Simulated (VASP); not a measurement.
# How the atoms of SnSe vibrate

SnSe (space group Pnma, No. 62); a = 11.488 Å, b = 4.159 Å and c = 4.352 Å. Drawn are three of the zone-centre modes. The arrows give direction and relative size of each atom's displacement. Modes computed with PBEsol in VASP (2 × 6 × 6 k-points), at the computed lattice constants.

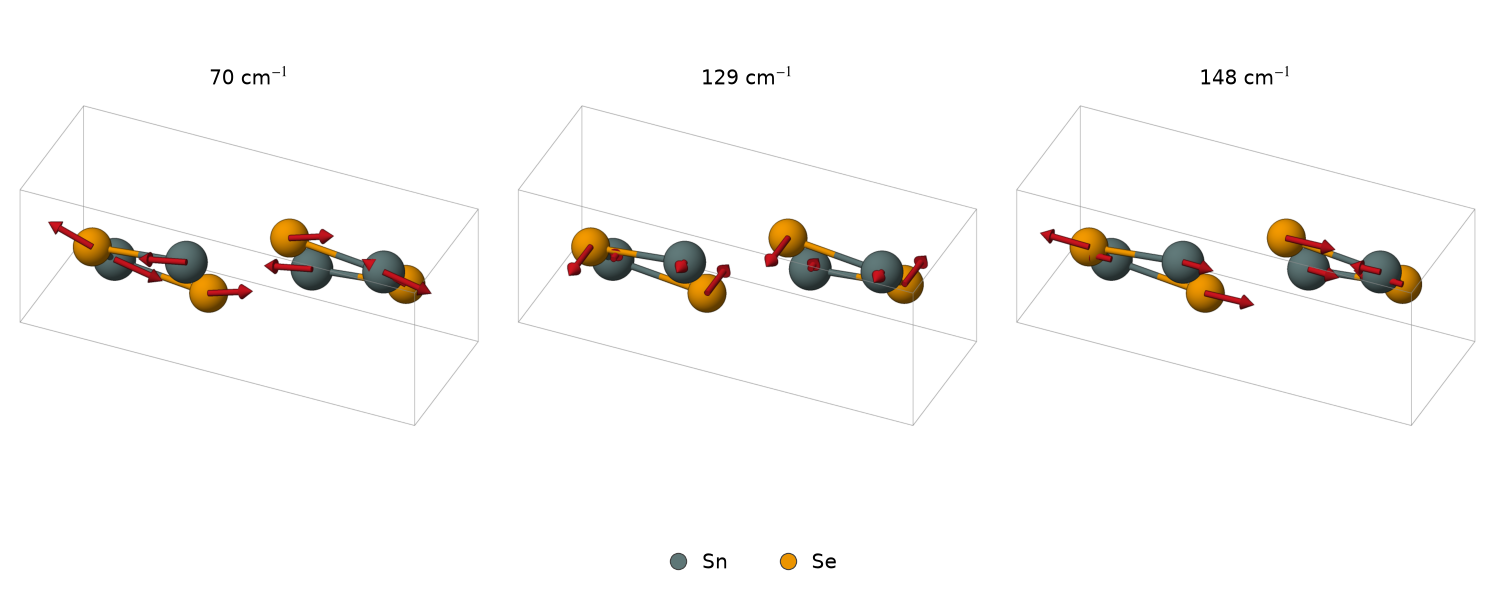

The mode at 70 cm⁻¹: Sn has 62 % of the kinetic energy. The mode at 129 cm⁻¹: Se has 82 % of the kinetic energy. The mode at 148 cm⁻¹: Se has 63 % of the kinetic energy.

Its layers are held together partly by dispersion forces, which PBEsol leaves out, so spacings and soft modes between them are uncertain.

Cost of the run (VASP, finite displacements, PBEsol, SnSe, 8 atoms, k-mesh 2×6×6, cutoff 450 eV): 5.6 min of wall time on 8 MPI ranks of Intel Xeon 6975P-C (Granite Rapids), shared host.
